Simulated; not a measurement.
# Band-structure calculation of WS2 (part 1 of 2)

The run: band-structure calculation of WS2 (P6₃/mmc, 6 atoms in the cell). Method and program: DFT, PBE0, plane waves, PAW, no spin polarisation.

The structure derives from a Materials Project entry. The geometry comes from this level: r2scan-rvv10. Figures and captions count atoms from 1; the log counts them from 0 in places.

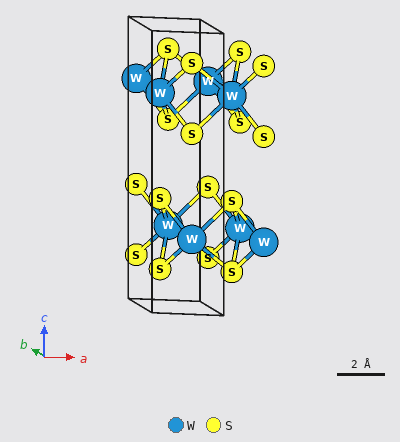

Figure 1. The input geometry (ball-and-stick view of the cell of the calculation, repeated 2 × 2 × 1, seen slightly off an axis). An atom can appear more than once, as a periodic image.

### Input
```yaml
crystal:
  lattice:
    - [3.1699436886, 0.0, 0.0]
    - [-1.5849718443, 2.7452517629, 0.0]
    - [0.0, 0.0, 12.4910733437]
  atoms:
    - { symbol: W, position: [0.3333333333, 0.6666666667, 0.75] }
    - { symbol: W, position: [0.6666666667, 0.3333333333, 0.25] }
    - { symbol: S, position: [0.3333333333, 0.6666666667, 0.1248922593] }
    - { symbol: S, position: [0.6666666667, 0.3333333333, 0.6248922593] }
    - { symbol: S, position: [0.3333333333, 0.6666666667, 0.3751077407] }
    - { symbol: S, position: [0.6666666667, 0.3333333333, 0.8751077407] }
kpoints:
  mp_grid: { grid: [6, 6, 2] }
  band_path:
    path:
      - [0.0, 0.0, 0.0]
      - [0.5, 0.0, 0.0]
      - [0.3333333333, 0.3333333333, 0.0]
      - [0.0, 0.0, 0.5]
      - [0.5, 0.0, 0.5]
      - [0.3333333333, 0.3333333333, 0.5]
      - [0.171875, 0.174479, 0.0]
    npoints: 1
hamiltonian:
  xc: pbe0
scf:
  occupations: { method: fixed }
  n_extra_bands: 5
output:
  forces: true
  stress: true
  eigenvalues: true
  write_density: true
  write_potential: true
  elf: true
  volumetric_format: npy
```

Launch command:
```bash
dft run input.yaml --threads 4 --pin off --max-ram 5529MiB --backend cpu --events-out ev --progress --plain --runs-dir out
```

### Output
```
Warning: output.stress: scf.convergence.dr2_threshold = 1e-7 eV (the SCF's general default) is looser than the 6e-10 eV advised for a printed stress (1e-10 eV for each atom of the cell: 6). What an SCF threshold leaves in a stress goes as its square root, and in the free energy as the threshold itself, and one threshold admits the most on a small cell: of the crystals measured, under no hybrid functional and no lock of the moments, on runs that ended without the residual-converged pass, on stresses that held no estimate of that error, the worst erred by over 100 MPa in a component at 1e-7 eV an atom and by under 5 at 1e-10. Set scf.convergence.dr2_threshold to 6e-10 eV or tighter. The threshold is an SCF's pass mark: one that does not reach it within its budget of iterations ends unconverged, or closes short of it on a stop that the run arms, and scf.convergence.dr2_threshold's page says what that costs each kind of run
Warning: output.stress: scf.exx.energy_threshold = 1e-6 eV is looser than the 6e-8 eV advised for a stress under a hybrid functional (1e-8 eV for each atom of the cell: 6). Every SCF of the exchange loop can meet its threshold on dr2 while the loop round them stops early: no threshold on dr2 bounds what that leaves in the stress. Set scf.exx.energy_threshold to 6e-8 eV or tighter. The threshold is the loop's pass mark: a loop that does not reach it within its budget of cycles ends unconverged, and scf.exx.energy_threshold's page has the law
scf.n_extra_bands = 5 over 26 filled bands (N_el = 52.0): the run solves 31 bands
Engine: dft, x86_64-unknown-linux-gnu
Pseudopotentials: kind: paw
Pseudopotential: W, paw, valence charge 14, recommended cutoff 420 eV (normal), W.paw
Pseudopotential: S, paw, valence charge 6, recommended cutoff 420 eV (normal), S.paw
Functional definition: PBE0
  parameter a = 0.25
  parameter kappa = 0.804
  parameter beta = 0.06672455060314922
  exchange = (1 - a)*pbe_x(kappa = kappa, mu = beta*pi^2/3) + a*exact_x
  correlation = pbe_c(beta = beta)
davidson cushion auto → on  (no smearing: the cushion is to keep the highest requested band from converging to the state above it; pin scf.eigensolver.cushion to override)
Crystal: 6 atoms, lattice volume = 108.701 Å³
Basis set: ecut = 420 eV, 2105 PW (Γ), exchange–correlation on 48×48×180 points (8 copies of the dense FFT grid, shifted against one another)
Bands: 31, of which v1, the nominal top of the filled ones, is band 26 counted from 1 (25 counted from 0)
Symmetry: 24 space group operations
Space group: P63/mmc (ITA 194), of the structure as read, at distance tolerance 4.8e-5 Å
k-points: 14 of 72
Non-local potential: W, projectors of the file, l = 0: 3, l = 1: 2, l = 2: 2, l = 3: 1
Non-local potential: S, projectors of the file, l = 0: 2, l = 1: 2, l = 2: 2
PAW form: soft (Blöchl's): semilocal exchange-correlation on the pseudo side does not see the compensation charge
PAW frozen core: W, regenerated for the run's functional, and the local potential with it (the file was generated under x = pbe(κ = 0.804, μ = 0.2195149727645171), c = pbe(β = 0.06672455060314922))
PAW frozen core: S, regenerated for the run's functional, and the local potential with it (the file was generated under x = pbe(κ = 0.804, μ = 0.2195149727645171), c = pbe(β = 0.06672455060314922))
PAW one-centre angular grid: W, 590 points (default); XC on 64 Gauss nodes
PAW one-centre angular grid: S, 110 points (default); XC on 64 Gauss nodes
Initial density: superposition of atomic densities (neutral atoms: chi_scale 0, normalization atom), corrected by the library's trained network
Initial wavefunctions: pseudopotential atomic-orbital guess
Functional: x = pbe(κ = 0.804, μ = 0.2195149727645171), c = pbe(β = 0.06672455060314922), warm-up for x = 0.75 pbe(κ = 0.804, μ = 0.2195149727645171) + 0.25 exact, c = pbe(β = 0.06672455060314922)
SCF iter   1: F=—  HF=-24382.768280 eV  |F-HF|=—  |Δ(HF+E_count)|=         —  Δρ=5.73e-3  dr2=1.68e-2  ethr=1.77e-3  ⟨swp⟩=6.4  Hψ=1913  notcnv=0
preconditioner: auto → none  [insulator: Δε(μ)=1.031 eV  Ē_g=8.331 eV  n_scr=26 (ndim 8)  ℏωp=21.4 eV  f_vac=0.024]
SCF iter   2: F=—  HF=-24382.776684 eV  |F-HF|=—  |Δ(HF+E_count)|=   8.40e-3  Δρ=3.42e-3  dr2=2.18e-2  ethr=3.24e-5  ⟨swp⟩=4.4  Hψ=1406  notcnv=0
SCF iter   3: F=—  HF=-24382.777313 eV  |F-HF|=—  |Δ(HF+E_count)|=   6.29e-4  Δρ=2.45e-3  dr2=1.29e-2  ethr=3.24e-5  ⟨swp⟩=3.9  Hψ=1168  notcnv=0
SCF iter   4: F=—  HF=-24382.777082 eV  |F-HF|=—  |Δ(HF+E_count)|=   2.30e-4  Δρ=1.12e-3  dr2=1.93e-3  ethr=2.49e-5  ⟨swp⟩=2.2  Hψ=971  notcnv=0
iter 5 solved again at ethr=4.98e-8 eV; its pass at ethr=3.71e-6 eV (dr2=2.59e-5 eV) is discarded
SCF iter   5: F=-24382.777401 eV  HF=-24382.777388 eV  |F-HF|=1.29e-5  |Δ(HF+E_count)|=   3.06e-4  Δρ=2.06e-4  dr2=2.51e-5  ethr=4.98e-8  ⟨swp⟩=3.3  Hψ=2183  notcnv=0
SCF 1 stopped early in 5 iterations: F = -24382.777401 eV  dr2 = 2.51e-5
  greatest PAW one-centre occupation: 0.999 electrons in one spin orbital (limit 2), on the W atom at site 1 (counted from 0), in its partial waves of l = 0
Initial density: handed on by an earlier stage of this run
Initial wavefunctions: those handed on with the density
Functional: x = 0.75 pbe(κ = 0.804, μ = 0.2195149727645171) + 0.25 exact, c = pbe(β = 0.06672455060314922)
Frozen-core exchange: fock
SCF iter   1: F=—  HF=-24382.706750 eV  |F-HF|=—  |Δ(HF+E_count)|=         —  Δρ=7.25e-3  dr2=1.04e-1  ethr=4.82e-7  ⟨swp⟩=7.1  Hψ=2454  notcnv=0
preconditioner: auto → none  [insulator: Δε(μ)=2.172 eV  Ē_g=10.516 eV  n_scr=26 (ndim 8)  ℏωp=21.4 eV  f_vac=0.020]
SCF iter   2: F=—  HF=-24382.698788 eV  |F-HF|=—  |Δ(HF+E_count)|=   7.96e-3  Δρ=5.23e-3  dr2=1.13e-1  ethr=4.82e-7  ⟨swp⟩=6.2  Hψ=2146  notcnv=0
SCF iter   3: F=—  HF=-24382.677697 eV  |F-HF|=—  |Δ(HF+E_count)|=   2.11e-2  Δρ=1.82e-3  dr2=5.68e-3  ethr=4.82e-7  ⟨swp⟩=5.5  Hψ=1910  notcnv=0
SCF iter   4: F=—  HF=-24382.697439 eV  |F-HF|=—  |Δ(HF+E_count)|=   1.97e-2  Δρ=1.45e-3  dr2=2.66e-3  ethr=4.82e-7  ⟨swp⟩=4.1  Hψ=1677  notcnv=0
SCF iter   5: F=—  HF=-24382.696717 eV  |F-HF|=—  |Δ(HF+E_count)|=   7.23e-4  Δρ=4.56e-4  dr2=2.07e-4  ethr=4.82e-7  ⟨swp⟩=4.0  Hψ=1497  notcnv=0
SCF iter   6: F=—  HF=-24382.697676 eV  |F-HF|=—  |Δ(HF+E_count)|=   9.59e-4  Δρ=2.30e-4  dr2=4.64e-5  ethr=1.95e-7  ⟨swp⟩=4.0  Hψ=1386  notcnv=0
SCF iter   7: F=-24382.697660 eV  HF=-24382.697660 eV  |F-HF|=4.09e-9  |Δ(HF+E_count)|=   1.56e-5  Δρ=2.11e-5  dr2=4.03e-6  ethr=8.20e-8  ⟨swp⟩=3.0  Hψ=1153  notcnv=0
SCF 2 stopped early in 7 iterations: F = -24382.697660 eV  dr2 = 4.03e-6
  Residual-converged pass: ⟨swp⟩=4.0  Hψ=1482  notcnv=0  max |occ|·‖R‖ = 6.4e-6 eV (tolerance 6.7e-6 eV)  dr2=4.03e-6  dr2_onsite=1.53e-8  max |Δocc| = 0.0e0
  greatest PAW one-centre occupation: 0.998 electrons in one spin orbital (limit 2), on the W atom at site 1 (counted from 0), in its partial waves of l = 0
hybrid outer 1: dexx = +2.670e-2 eV, tail = 4.50e-5 eV
Frozen-core exchange: fock
SCF iter   1: F=—  HF=-24382.697726 eV  |F-HF|=—  |Δ(HF+E_count)|=         —  Δρ=7.02e-5  dr2=3.80e-6  ethr=4.32e-7  ⟨swp⟩=3.1  Hψ=1006  notcnv=0
preconditioner: auto → none  [insulator: Δε(μ)=2.237 eV  Ē_g=10.444 eV  n_scr=26 (ndim 8)  ℏωp=21.4 eV  f_vac=0.021]
SCF iter   2: F=—  HF=-24382.697725 eV  |F-HF|=—  |Δ(HF+E_count)|=   1.03e-6  Δρ=2.13e-5  dr2=1.03e-6  ethr=5.76e-9  ⟨swp⟩=3.6  Hψ=1299  notcnv=0
SCF iter   3: F=—  HF=-24382.697731 eV  |F-HF|=—  |Δ(HF+E_count)|=   5.93e-6  Δρ=1.56e-5  dr2=1.95e-7  ethr=3.32e-10  ⟨swp⟩=4.6  Hψ=1518  notcnv=0
SCF iter   4: F=—  HF=-24382.697731 eV  |F-HF|=—  |Δ(HF+E_count)|=   5.88e-8  Δρ=1.52e-6  dr2=1.47e-7  ethr=3.02e-10  ⟨swp⟩=3.0  Hψ=1049  notcnv=0
SCF iter   5: F=—  HF=-24382.697731 eV  |F-HF|=—  |Δ(HF+E_count)|=   6.71e-7  Δρ=5.64e-6  dr2=5.21e-8  ethr=3.14e-12  ⟨swp⟩=5.9  Hψ=1746  notcnv=0
SCF iter   6: F=—  HF=-24382.697732 eV  |F-HF|=—  |Δ(HF+E_count)|=   7.80e-8  Δρ=2.47e-6  dr2=6.83e-9  ethr=3.14e-12  ⟨swp⟩=5.5  Hψ=1597  notcnv=0
SCF iter   7: F=-24382.697732 eV  HF=-24382.697732 eV  |F-HF|=1.49e-10  |Δ(HF+E_count)|=   8.49e-9  Δρ=7.05e-7  dr2=4.28e-10  ethr=3.14e-12  ⟨swp⟩=5.3  Hψ=1389  notcnv=0  defer=1
SCF 3 converged in 7 iterations: F = -24382.697732 eV  dr2 = 4.28e-10
  Residual-converged pass: ⟨swp⟩=2.5  Hψ=959  notcnv=0  max |occ|·‖R‖ = 7.5e-7 eV (tolerance 7.7e-7 eV)  dr2=4.29e-10  dr2_onsite=1.29e-11  max |Δocc| = 0.0e0
```

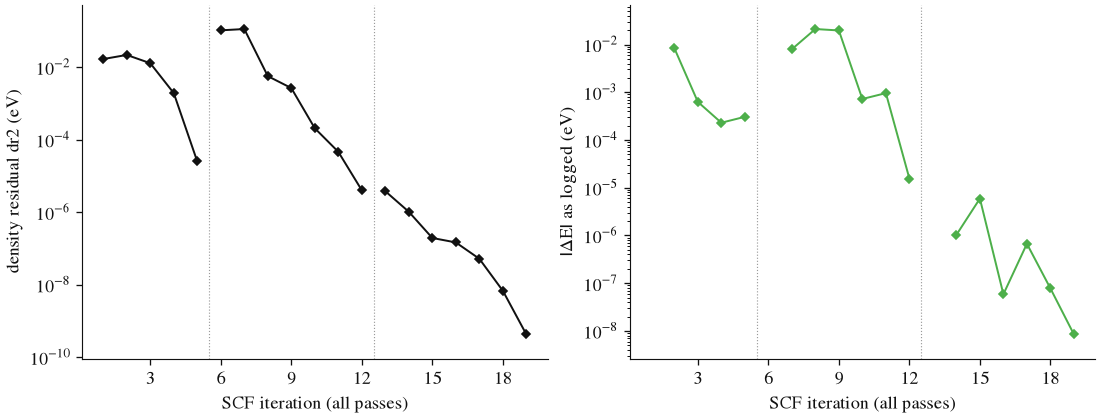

Figure 2. Convergence of the self-consistent field: density residual dr2 and size of the energy change against the SCF iteration. The run starts with a semilocal functional; after that each stretch between dotted lines is one SCF of the hybrid functional between two exact rebuilds of the exchange operator by the outer loop. Early passes are stopped at a loose threshold. The passes take 5, 7 and 7 iterations.

```
hybrid outer 2: dexx = +1.042e-5 eV, tail = 2.01e-8 eV, Δε = 3.18e-3 eV (about 6.66e-5 eV left of the loop's levels), ΔF = 5.20e-3 eV/Å (tail 4.65e-4)
NSCF: frozen V_eff on 7 k-points
hybrid SCF converged: 2 outer / 14 inner (+5 warm-up), last move |dexx| = 1.04e-5 eV, tail = 2.01e-8 eV
Stability not checked: this state was not tested for a lower state beside it, because the functional holds exact exchange (a hybrid, or Hartree-Fock), whose exchange loop this test does not read (fock_operator; see scf.lower_state_search)
Free energy (F): -24382.697732 eV
Frozen-core exchange: fock
Harris-Foulkes:  -24382.697732 eV  (|F-HF|=1.49e-10)
Internal energy: -24382.697732 eV  (E = F + TS)
E sigma→0 (E₀):  -24382.697732 eV
Fermi energy:    10.713861 eV
--- Per-component energies (eV) ---
  E_band       = -500.737430
  E_kinetic    = 1328.670599
  E_local      = -3616.976330  (includes V_loc(G=0)·N_el)
  E_nonlocal   = 115.596747
  E_hartree    = 1438.001271
  E_xc         = -711.955267
  E_vxc        = -641.437955  (∫ρ·V_xc dr)
  E_exx        = -148.029668  (= α·E_x^exact, valence–valence)
  E_paw        = -19587.904758  (= ΣΔE_a)
  E_vpaw       = -266.532919  (= ΣTr[D̂ρ^β])
  E_aug_tail   = -0.000126  (compensation charges beyond the density's cutoff)
  E_ewald      = -3193.869607
  E_core_change = -6.230592  (= ΣΔE_core)
  E_smearing   = -0.000000  (= −TS)
  E_closure    = 0.000000  (closes the sum)
  Σ components = -24382.697732   (vs F -24382.697732, Δ=0.00e0)
--- Forces (eV/Å), atoms counted from 1 ---
  atom   1  W     -0.00000000     0.00000000    -0.00000000
  atom   2  W     -0.00000000    -0.00000000     0.00000000
  atom   3  S     -0.00000000     0.00000000     0.27060760
  atom   4  S      0.00000000    -0.00000000     0.27060760
  atom   5  S     -0.00000000     0.00000000    -0.27060760
  atom   6  S      0.00000000    -0.00000000    -0.27060760
  max |Σ_I F_I| component: 1.11e-16 eV/Å
--- Stress (GPa, compression-positive) ---
       -1.653520       0.000000       0.000000
        0.000000      -1.653520       0.000000
        0.000000       0.000000      -0.288120
  P = ⅓ Tr σ = -1.1984 GPa (-11.984 kbar)
--- Band table (eV; the first three rows and the last of 14) ---
  k-point 0: bands = ["-67.8445", "-67.8445", "-30.7450", "-30.7449", "-30.5313", "-30.5313", "-30.5313", "-30.5313", "-6.6735", "-6.4667", "-4.9343", "-4.5336", "2.1757", "3.2017", "6.4496", "6.6523", "6.6523", "6.6665", "6.6665", "8.1273", "8.1273", "8.1768", "8.1768", "8.7760", "9.4552", "10.7139", "14.3755", "14.3755", "14.3872", "14.3872", "14.4275"]
  k-point 1: bands = ["-67.8445", "-67.8445", "-30.7449", "-30.7449", "-30.5313", "-30.5313", "-30.5313", "-30.5313", "-6.5794", "-6.5794", "-4.7278", "-4.7278", "2.6258", "2.6258", "6.6593", "6.6593", "6.6593", "6.6593", "7.4222", "7.4222", "8.1520", "8.1520", "8.1520", "8.1520", "10.3432", "10.3432", "14.3688", "14.3688", "14.3688", "14.3688", "14.5345"]
  k-point 2: bands = ["-67.8387", "-67.8387", "-30.7250", "-30.7249", "-30.6429", "-30.6429", "-30.5572", "-30.5572", "-6.1773", "-5.9719", "-4.7336", "-4.3806", "2.7606", "3.7728", "5.5213", "5.5786", "5.7739", "6.7214", "7.1218", "7.1584", "7.4262", "7.4891", "8.0150", "8.8894", "9.3517", "9.7989", "13.5681", "14.0337", "14.2334", "14.2615", "14.2765"]
  k-point 13: bands = ["-67.8183", "-67.8183", "-30.8477", "-30.8477", "-30.8215", "-30.8215", "-30.6530", "-30.6530", "-3.8245", "-3.8245", "-3.7303", "-3.7303", "3.3927", "3.3927", "3.8013", "3.8013", "4.8501", "4.8501", "5.3046", "5.3046", "6.3492", "6.3492", "7.1398", "7.1398", "10.0238", "10.0238", "13.0408", "13.0408", "14.7961", "14.7961", "15.6343"]
```

### File bands.tsv
```
# k_distance	band_0	band_1	band_2	band_3	band_4	band_5	band_6	band_7	band_8	band_9	band_10	band_11	band_12	band_13	band_14	band_15	band_16	band_17	band_18	band_19	band_20	band_21	band_22	band_23	band_24	band_25	band_26	band_27	band_28	band_29	band_30
# fermi_ev = 10.713861
# lock_threshold_ev = 1e-6
# [0, 0, 0] at k_distance = 0.000000
# [0.5, 0, 0] at k_distance = 1.144373
# [0.3333333333, 0.3333333333, 0] at k_distance = 1.805077
# [0, 0, 0.5] at k_distance = 3.150208
# [0.5, 0, 0.5] at k_distance = 4.294581
# [0.3333333333, 0.3333333333, 0.5] at k_distance = 4.955285
# [0.171875, 0.174479, 0] at k_distance = 5.638189
# levels_relative_to = fermi_ev
# free_energy_ev = -24382.697732
# largest_residual_norms_ev = 8.434e-4 8.681e-4 1.103e-4 1.151e-4 1.204e-4 1.157e-4 1.134e-4 1.142e-4 2.971e-4 4.407e-4 5.528e-4 5.654e-4 3.691e-4 3.834e-4 9.864e-4 9.993e-4 1.007e-3 8.225e-4 8.510e-4 2.841e-3 1.482e-3 1.079e-3 1.079e-3 7.343e-4 2.182e-3 1.552e-3 1.521e-3 1.536e-3 1.862e-3 1.863e-3 1.877e-3
0.000000	-78.558383	-78.558376	-41.458823	-41.458806	-41.245172	-41.245172	-41.245121	-41.245121	-17.387327	-17.180542	-15.648195	-15.247431	-8.538175	-7.512183	-4.264267	-4.061606	-4.061606	-4.047320	-4.047320	-2.586570	-2.586570	-2.537075	-2.537075	-1.937831	-1.258703	0.000000	3.661610	3.661610	3.673381	3.673381	3.713675
```

Cost: the PBE0 single point behind this (6 atoms in its input) took 65 s (wall time) on 4 threads of Intel Xeon Platinum 8259CL (Skylake/Cascade Lake), with a peak memory of 1.8 GiB. The host was shared, so the time is rough. The program was a development build.
